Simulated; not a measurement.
**CH6ClGaN2: molecular dynamics (part 1 of 3)**

CH6ClGaN2, computed with RKS PBE-d4/6-31G*.

The geometry comes from this level: PBE0-D4/def2-TZVP. Figures and captions count atoms from 1; the log counts them from 0 in places.

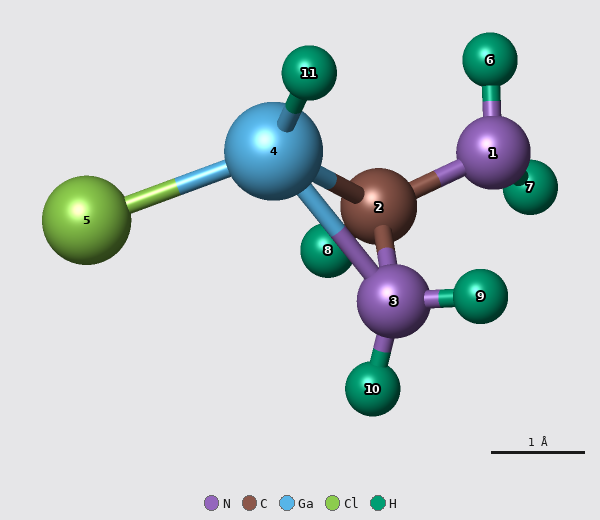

Figure 1. The starting structure (ball-and-stick view, seen at a tilt; atoms are numbered from 1 in the order of the input). Sticks mark near contacts. Bond lengths as drawn: Cl–Ga 2.17 Å, C–Ga 1.96 Å, C–H 1.09 Å, C–N 1.42 to 1.52 Å, Ga–H 1.55 Å, Ga–N 2.12 Å and H–N 1.01 Å.

### The input
```yaml
crystal:
  periodic: [false, false, false]
  atoms:
    - {symbol: N, position_ang: [0.043938, 0.496671, 1.608705]}
    - {symbol: C, position_ang: [-0.062397, 0.522168, 0.188232]}
    - {symbol: N, position_ang: [1.022430, -0.313387, -0.471097]}
    - {symbol: Ga, position_ang: [-0.994161, -0.823014, -0.899305]}
    - {symbol: Cl, position_ang: [-1.427670, -0.115193, -2.905975]}
    - {symbol: H, position_ang: [-0.834616, 0.328188, 2.071735]}
    - {symbol: H, position_ang: [0.475531, 1.322088, 2.003339]}
    - {symbol: H, position_ang: [-0.037814, 1.513338, -0.267775]}
    - {symbol: H, position_ang: [1.507315, -0.853647, 0.235141]}
    - {symbol: H, position_ang: [1.680078, 0.203269, -1.040125]}
    - {symbol: H, position_ang: [-1.372633, -2.280491, -0.522866]}
basis:
  gaussian: {orbitals: "6-31G*"}
hamiltonian: {xc: {name: PBE}, dispersion: d4}
md: {timestep: 1 fs, n_steps: 50, ensemble: nve, temperature: 1000, initial_velocities: maxwell_boltzmann, seed: 300}
```

Hardware: 4 threads of Arm Neoverse V1, 23 GiB of memory available, shared host.

Command:
```bash
dft run in.yaml --threads 4 --pin off --events-out ev --progress --plain --max-ram 10444MiB
```

### Output
```
Functional definition: PBE
  name "PBE"
  cite "Perdew, Burke & Ernzerhof, Phys. Rev. Lett. 77, 3865 (1996) doi:10.1103/PhysRevLett.77.3865"
  parent pbe
  parameter kappa = 0.804
  parameter beta = 0.06672455060314922
  exchange = pbe_x(kappa = kappa, mu = beta*pi^2/3)
  correlation = pbe_c(beta = beta)
1414 factors; their error is unknown
mean field evaluation 1: about -68978.5901 eV, gradient 7.7e1 eV
mean field evaluation 2: about -68936.1673 eV, gradient 1.5e2 eV
mean field evaluation 4: about -68989.9453 eV, gradient 1.1e1 eV
mean field evaluation 8: about -68990.2473 eV, gradient 1.0e-1 eV
mean field evaluation 16: about -68990.1861 eV, gradient 4.5e-3 eV
mean field -68990.18612289 eV, -2535.3425767886 hartree, gradient 2.7e-5 eV, S^2 0.000000; 0 other end points of the search recorded, 0 dependent functions left out
the calculation of the forces begins
reference -68990.18616971 eV, -2535.3425785090 hartree; 37, 37 occupied and 74, 74 virtual orbitals, 1414 factors
md step     0: t =     0.00 fs  T =  1000.0 K  F+E_penalty+E_count = -68990.44836889 eV  E_kin = 1.163340 eV  conserved = -68989.28502890 eV  (29 SCF iters)
these checks for a lower state are left out or cut short: starts, cluster_reference, orbital_swaps, neighbouring_geometries, increment
1414 factors; their error is unknown
mean field -68990.11423949 eV, -2535.3399351221 hartree, gradient 2.6e-5 eV, S^2 0.000000; 0 other end points of the search recorded, 0 dependent functions left out
the calculation of the forces begins
reference -68990.11428629 eV, -2535.3399368420 hartree; 37, 37 occupied and 74, 74 virtual orbitals, 1414 factors
md step     1: t =     1.00 fs  T =   943.0 K  F+E_penalty+E_count = -68990.37686046 eV  E_kin = 1.096990 eV  conserved = -68989.27987038 eV  (30 SCF iters, 3 dispersion substeps)
[... from here on the SCF iterations and repeated set-up lines of each step are left out, up to the last step ...]
md step     2: t =     2.00 fs  T =   818.6 K  F+E_penalty+E_count = -68990.22499959 eV  E_kin = 0.952322 eV  conserved = -68989.27267728 eV  (31 SCF iters, 3 dispersion substeps)
md step     3: t =     3.00 fs  T =   710.6 K  F+E_penalty+E_count = -68990.09867906 eV  E_kin = 0.826719 eV  conserved = -68989.27195957 eV  (30 SCF iters, 3 dispersion substeps)
md step     4: t =     4.00 fs  T =   639.8 K  F+E_penalty+E_count = -68990.01730865 eV  E_kin = 0.744296 eV  conserved = -68989.27301272 eV  (30 SCF iters, 3 dispersion substeps)
md step     5: t =     5.00 fs  T =   592.9 K  F+E_penalty+E_count = -68989.96389470 eV  E_kin = 0.689751 eV  conserved = -68989.27414365 eV  (30 SCF iters, 3 dispersion substeps)
md step     6: t =     6.00 fs  T =   551.4 K  F+E_penalty+E_count = -68989.91747421 eV  E_kin = 0.641489 eV  conserved = -68989.27598534 eV  (30 SCF iters, 3 dispersion substeps)
md step     7: t =     7.00 fs  T =   497.6 K  F+E_penalty+E_count = -68989.85428169 eV  E_kin = 0.578860 eV  conserved = -68989.27542133 eV  (30 SCF iters, 3 dispersion substeps)
md step     8: t =     8.00 fs  T =   443.7 K  F+E_penalty+E_count = -68989.78828048 eV  E_kin = 0.516181 eV  conserved = -68989.27209941 eV  (30 SCF iters, 3 dispersion substeps)
md step     9: t =     9.00 fs  T =   426.1 K  F+E_penalty+E_count = -68989.76793785 eV  E_kin = 0.495644 eV  conserved = -68989.27229367 eV  (30 SCF iters, 3 dispersion substeps)
md step    10: t =    10.00 fs  T =   445.5 K  F+E_penalty+E_count = -68989.79372720 eV  E_kin = 0.518221 eV  conserved = -68989.27550617 eV  (30 SCF iters, 3 dispersion substeps)
md step    11: t =    11.00 fs  T =   471.6 K  F+E_penalty+E_count = -68989.82461037 eV  E_kin = 0.548651 eV  conserved = -68989.27595913 eV  (30 SCF iters, 3 dispersion substeps)
md step    12: t =    12.00 fs  T =   488.8 K  F+E_penalty+E_count = -68989.84551580 eV  E_kin = 0.568626 eV  conserved = -68989.27689005 eV  (30 SCF iters, 3 dispersion substeps)
md step    13: t =    13.00 fs  T =   484.3 K  F+E_penalty+E_count = -68989.84002676 eV  E_kin = 0.563422 eV  conserved = -68989.27660443 eV  (31 SCF iters, 3 dispersion substeps)
md step    14: t =    14.00 fs  T =   461.4 K  F+E_penalty+E_count = -68989.81042731 eV  E_kin = 0.536816 eV  conserved = -68989.27361129 eV  (31 SCF iters, 3 dispersion substeps)
md step    15: t =    15.00 fs  T =   450.8 K  F+E_penalty+E_count = -68989.79642182 eV  E_kin = 0.524422 eV  conserved = -68989.27200002 eV  (32 SCF iters, 3 dispersion substeps)
md step    16: t =    16.00 fs  T =   472.4 K  F+E_penalty+E_count = -68989.82243703 eV  E_kin = 0.549577 eV  conserved = -68989.27285993 eV  (31 SCF iters, 3 dispersion substeps)
md step    17: t =    17.00 fs  T =   518.4 K  F+E_penalty+E_count = -68989.87779313 eV  E_kin = 0.603043 eV  conserved = -68989.27474969 eV  (31 SCF iters, 3 dispersion substeps)
md step    18: t =    18.00 fs  T =   561.7 K  F+E_penalty+E_count = -68989.93182711 eV  E_kin = 0.653501 eV  conserved = -68989.27832617 eV  (31 SCF iters, 3 dispersion substeps)
md step    19: t =    19.00 fs  T =   564.1 K  F+E_penalty+E_count = -68989.93520474 eV  E_kin = 0.656213 eV  conserved = -68989.27899142 eV  (30 SCF iters, 3 dispersion substeps)
md step    20: t =    20.00 fs  T =   530.2 K  F+E_penalty+E_count = -68989.88881273 eV  E_kin = 0.616845 eV  conserved = -68989.27196803 eV  (31 SCF iters, 3 dispersion substeps)
md step    21: t =    21.00 fs  T =   528.7 K  F+E_penalty+E_count = -68989.88628570 eV  E_kin = 0.615003 eV  conserved = -68989.27128310 eV  (31 SCF iters, 3 dispersion substeps)
md step    22: t =    22.00 fs  T =   565.2 K  F+E_penalty+E_count = -68989.93613097 eV  E_kin = 0.657552 eV  conserved = -68989.27857946 eV  (31 SCF iters, 3 dispersion substeps)
md step    23: t =    23.00 fs  T =   567.6 K  F+E_penalty+E_count = -68989.93966395 eV  E_kin = 0.660316 eV  conserved = -68989.27934809 eV  (31 SCF iters, 3 dispersion substeps)
md step    24: t =    24.00 fs  T =   518.3 K  F+E_penalty+E_count = -68989.87749584 eV  E_kin = 0.603002 eV  conserved = -68989.27449418 eV  (31 SCF iters, 3 dispersion substeps)
md step    25: t =    25.00 fs  T =   468.8 K  F+E_penalty+E_count = -68989.81621118 eV  E_kin = 0.545429 eV  conserved = -68989.27078197 eV  (31 SCF iters, 3 dispersion substeps)
md step    26: t =    26.00 fs  T =   468.9 K  F+E_penalty+E_count = -68989.81513484 eV  E_kin = 0.545540 eV  conserved = -68989.26959484 eV  (31 SCF iters, 3 dispersion substeps)
md step    27: t =    27.00 fs  T =   534.2 K  F+E_penalty+E_count = -68989.89339796 eV  E_kin = 0.621479 eV  conserved = -68989.27191892 eV  (31 SCF iters, 3 dispersion substeps)
md step    28: t =    28.00 fs  T =   631.3 K  F+E_penalty+E_count = -68990.01240776 eV  E_kin = 0.734407 eV  conserved = -68989.27800032 eV  (31 SCF iters, 3 dispersion substeps)
md step    29: t =    29.00 fs  T =   692.1 K  F+E_penalty+E_count = -68990.08525507 eV  E_kin = 0.805172 eV  conserved = -68989.28008328 eV  (31 SCF iters, 3 dispersion substeps)
md step    30: t =    30.00 fs  T =   695.3 K  F+E_penalty+E_count = -68990.08423562 eV  E_kin = 0.808823 eV  conserved = -68989.27541213 eV  (31 SCF iters, 3 dispersion substeps)
md step    31: t =    31.00 fs  T =   688.2 K  F+E_penalty+E_count = -68990.07387288 eV  E_kin = 0.800653 eV  conserved = -68989.27321974 eV  (31 SCF iters, 3 dispersion substeps)
md step    32: t =    32.00 fs  T =   698.2 K  F+E_penalty+E_count = -68990.08862615 eV  E_kin = 0.812221 eV  conserved = -68989.27640531 eV  (31 SCF iters, 3 dispersion substeps)
md step    33: t =    33.00 fs  T =   693.2 K  F+E_penalty+E_count = -68990.08543239 eV  E_kin = 0.806424 eV  conserved = -68989.27900811 eV  (31 SCF iters, 3 dispersion substeps)
md step    34: t =    34.00 fs  T =   643.5 K  F+E_penalty+E_count = -68990.02540597 eV  E_kin = 0.748652 eV  conserved = -68989.27675431 eV  (31 SCF iters, 3 dispersion substeps)
md step    35: t =    35.00 fs  T =   570.2 K  F+E_penalty+E_count = -68989.93630771 eV  E_kin = 0.663387 eV  conserved = -68989.27292047 eV  (31 SCF iters, 3 dispersion substeps)
md step    36: t =    36.00 fs  T =   515.5 K  F+E_penalty+E_count = -68989.87160498 eV  E_kin = 0.599703 eV  conserved = -68989.27190200 eV  (31 SCF iters, 3 dispersion substeps)
md step    37: t =    37.00 fs  T =   489.6 K  F+E_penalty+E_count = -68989.84452421 eV  E_kin = 0.569537 eV  conserved = -68989.27498709 eV  (32 SCF iters, 3 dispersion substeps)
md step    38: t =    38.00 fs  T =   461.6 K  F+E_penalty+E_count = -68989.81368486 eV  E_kin = 0.536998 eV  conserved = -68989.27668722 eV  (31 SCF iters, 3 dispersion substeps)
md step    39: t =    39.00 fs  T =   422.0 K  F+E_penalty+E_count = -68989.76332921 eV  E_kin = 0.490922 eV  conserved = -68989.27240683 eV  (53 SCF iters, 3 dispersion substeps)
md step    40: t =    40.00 fs  T =   409.9 K  F+E_penalty+E_count = -68989.75040987 eV  E_kin = 0.476852 eV  conserved = -68989.27355744 eV  (31 SCF iters, 3 dispersion substeps)
md step    41: t =    41.00 fs  T =   409.4 K  F+E_penalty+E_count = -68989.75719706 eV  E_kin = 0.476269 eV  conserved = -68989.28092771 eV  (31 SCF iters, 3 dispersion substeps)
md step    42: t =    42.00 fs  T =   355.7 K  F+E_penalty+E_count = -68989.69147544 eV  E_kin = 0.413791 eV  conserved = -68989.27768405 eV  (31 SCF iters, 3 dispersion substeps)
md step    43: t =    43.00 fs  T =   279.4 K  F+E_penalty+E_count = -68989.59512832 eV  E_kin = 0.325040 eV  conserved = -68989.27008806 eV  (31 SCF iters, 3 dispersion substeps)
md step    44: t =    44.00 fs  T =   260.1 K  F+E_penalty+E_count = -68989.57289344 eV  E_kin = 0.302612 eV  conserved = -68989.27028103 eV  (31 SCF iters, 3 dispersion substeps)
md step    45: t =    45.00 fs  T =   305.8 K  F+E_penalty+E_count = -68989.62914775 eV  E_kin = 0.355702 eV  conserved = -68989.27344572 eV  (32 SCF iters, 3 dispersion substeps)
md step    46: t =    46.00 fs  T =   374.2 K  F+E_penalty+E_count = -68989.71220096 eV  E_kin = 0.435375 eV  conserved = -68989.27682554 eV  (31 SCF iters, 3 dispersion substeps)
md step    47: t =    47.00 fs  T =   416.0 K  F+E_penalty+E_count = -68989.76352869 eV  E_kin = 0.483904 eV  conserved = -68989.27962444 eV  (31 SCF iters, 3 dispersion substeps)
md step    48: t =    48.00 fs  T =   408.6 K  F+E_penalty+E_count = -68989.74973680 eV  E_kin = 0.475318 eV  conserved = -68989.27441901 eV  (32 SCF iters, 3 dispersion substeps)
md step    49: t =    49.00 fs  T =   418.9 K  F+E_penalty+E_count = -68989.75389867 eV  E_kin = 0.487378 eV  conserved = -68989.26652073 eV  (31 SCF iters, 3 dispersion substeps)
these checks for a lower state are left out or cut short: starts, cluster_reference, orbital_swaps, neighbouring_geometries, increment
1414 factors; their error is unknown
mean field evaluation 416: about -68989.6267 eV, gradient 1.5e-4 eV
mean field -68989.62672793 eV, -2535.3220194029 hartree, gradient 1.2e-5 eV, S^2 0.000000; 0 other end points of the search recorded, 0 dependent functions left out
the calculation of the forces begins
reference -68989.62677540 eV, -2535.3220211474 hartree; 37, 37 occupied and 74, 74 virtual orbitals, 1414 factors
1414 factors; their error is unknown
mean field -68989.62672793 eV, -2535.3220194029 hartree, gradient 4.1e-5 eV, S^2 0.000000; 1 other end points of the search recorded, 0 dependent functions left out
the calculation of the forces begins
reference -68989.62677540 eV, -2535.3220211474 hartree; 37, 37 occupied and 74, 74 virtual orbitals, 1414 factors
md step    50: t =    50.00 fs  T =   520.4 K  F+E_penalty+E_count = -68989.87915913 eV  E_kin = 0.605370 eV  conserved = -68989.27378941 eV  (32 SCF iters, 3 dispersion substeps)
```

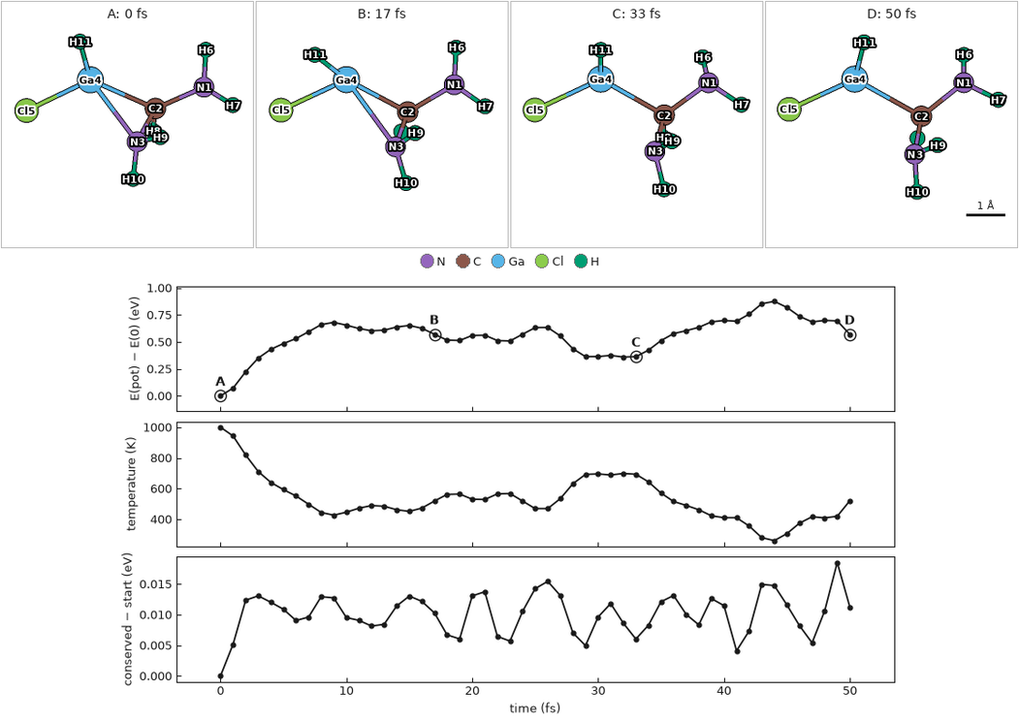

Figure 2. Frames of the molecular dynamics (ball-and-stick, seen at a tilt) above the curves, on which the letters mark them. The trajectory kept here has 51 frames over 50 fs. The temperature starts at 1000 K, ranges from 260 to 1000 K and averages 494 K over the second half. The potential energy ends 0.569 eV above its first value. The conserved quantity stays within 0.019 eV. After an unweighted best fit of the last frame on the first, the root-mean-square displacement is 0.33 Å.

```
Total energy: -68989.87920660 eV, -2535.3312978228 hartree
Atom 0 at    -0.129056     0.428516     1.542439 Å, force     2.116894    -1.289338     0.039927 eV/Å
Atom 1 at     0.168893     0.460301     0.144558 Å, force    -0.867885     1.882799    -2.064142 eV/Å
Atom 2 at     1.426662    -0.199199    -0.315305 Å, force    -1.280892     1.413867    -1.012869 eV/Å
Atom 3 at    -1.049991    -0.828423    -0.901187 Å, force     0.779377     0.564948     0.828264 eV/Å
Atom 4 at    -1.514716    -0.114489    -2.942714 Å, force    -0.027770    -0.361998     0.179975 eV/Å
Atom 5 at    -1.028245     0.747786     1.786685 Å, force    -1.668300     0.482363     0.074942 eV/Å
Atom 6 at     0.545235     0.904321     2.138485 Å, force     0.394544     0.337673     0.117965 eV/Å
Atom 7 at     0.142215     1.521128    -0.349312 Å, force     0.138599    -1.297668     0.554093 eV/Å
Atom 8 at     1.777210    -0.739941     0.426587 Å, force     1.110004    -1.127082     1.290456 eV/Å
Atom 9 at     2.117690     0.447428    -0.753135 Å, force    -0.497625    -0.558548     0.657945 eV/Å
Atom 10 at    -1.182417    -2.201099    -0.071300 Å, force    -0.196946    -0.047018    -0.666556 eV/Å
Dipole moment:     0.430178     0.368524     0.712015 e Å
```

### Trajectory as extended XYZ (Å, eV, eV/Å), 41 of the 51 frames kept, from step=0 to step=50
```
11
Properties=species:S:1:pos:R:3:forces:R:3 step=0 time_fs=0.0 energy=-68990.44837 temperature=1000.0
N     0.0439    0.4967    1.6087    0.2905  -0.4739  -0.0794
C    -0.0624    0.5222    0.1882   -0.1845   0.1049   0.1812
N     1.0224   -0.3134   -0.4711   -0.1348  -0.1363  -0.2328
Ga   -0.9942   -0.8230   -0.8993   -0.2445  -0.1615   0.2130
Cl   -1.4277   -0.1152   -2.9060   -0.0686   0.1163  -0.3514
H    -0.8346    0.3282    2.0717   -0.4979  -0.0721   0.2346
H     0.4755    1.3221    2.0033    0.2022   0.4780   0.2162
H    -0.0378    1.5133   -0.2678    0.0088   0.3474  -0.2353
H     1.5073   -0.8536    0.2351    0.2525  -0.3271   0.4133
H     1.6801    0.2033   -1.0401    0.3896   0.2857  -0.3674
H    -1.3726   -2.2805   -0.5229   -0.0133  -0.1613   0.0080
11
Properties=species:S:1:pos:R:3:forces:R:3 step=1 time_fs=1.0 energy=-68990.37686 temperature=943.0
N     0.0392    0.4936    1.5940    1.0990   0.1591   0.4297
C    -0.0551    0.5142    0.1872   -0.3113   1.3879  -0.5909
N     1.0235   -0.3116   -0.4657    0.2159   0.9363  -1.4647
Ga   -0.9939   -0.8214   -0.8965   -0.3325  -0.1538   0.0497
Cl   -1.4288   -0.1166   -2.9053   -0.0663   0.1591  -0.3539
H    -0.8294    0.3316    2.0423   -1.2082  -0.2527   0.6006
H     0.4887    1.2997    2.0492   -0.0003  -0.0355  -0.3001
H    -0.0363    1.5320   -0.3155   -0.0529  -0.7285   0.3902
H     1.4730   -0.8529    0.2390    0.7933  -0.7463   0.8967
H     1.6904    0.2589   -1.0187   -0.1393  -0.5017   0.2500
H    -1.3851   -2.2870   -0.5924    0.0025  -0.2241   0.0928
```

Timing: the run behind this (11 atoms in its input) took 68 s (wall time) on 4 threads of Arm Neoverse V1. The machine was shared, so the time is rough. The program was a development build.
